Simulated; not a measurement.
# Al on the Ti site in K₂TiF₆: how the atoms around it move

Al on the Ti site in K₂TiF₆, a crystal with space group P3̄m1: neutral, in a supercell of 54 atoms whose total spin moment was set to 1 μB. The atoms were relaxed with PBEsol.

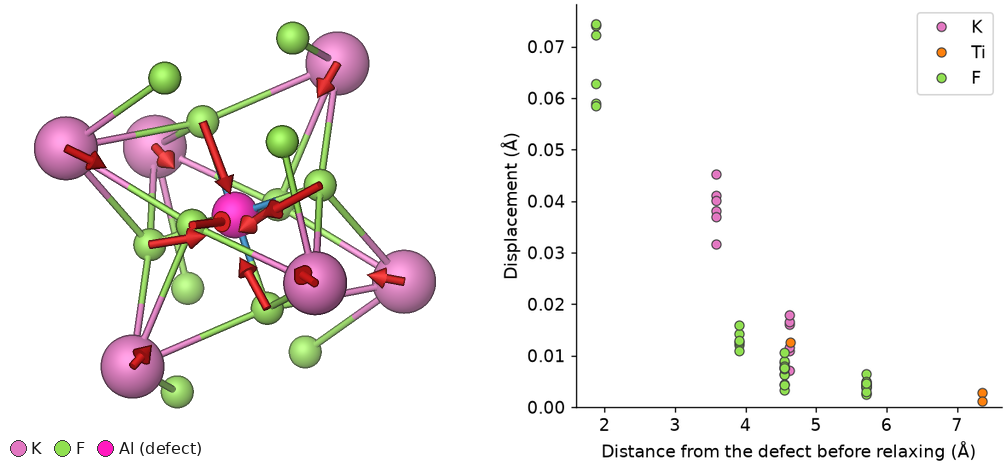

Left: the surroundings of the defect before relaxing, with arrows 20 times as long as the displacements. Right: how far each other atom moves.

The nearest neighbours of the Al atom are six F. Their distance from it shrinks from 1.87 to 1.81 Å on average. The largest displacement of another atom is 0.07 Å; beyond 4.6 Å, half the shortest distance between a defect and its periodic image, no atom moves by more than 0.01 Å.

Cost of the run (relaxation of atoms, PBEsol, spin-polarised, K12Ti5AlF36, 54 atoms, k-mesh 1×1×1, cutoff 420 eV): 4.4 min of wall time on 4 threads of Arm Neoverse V1, shared host.
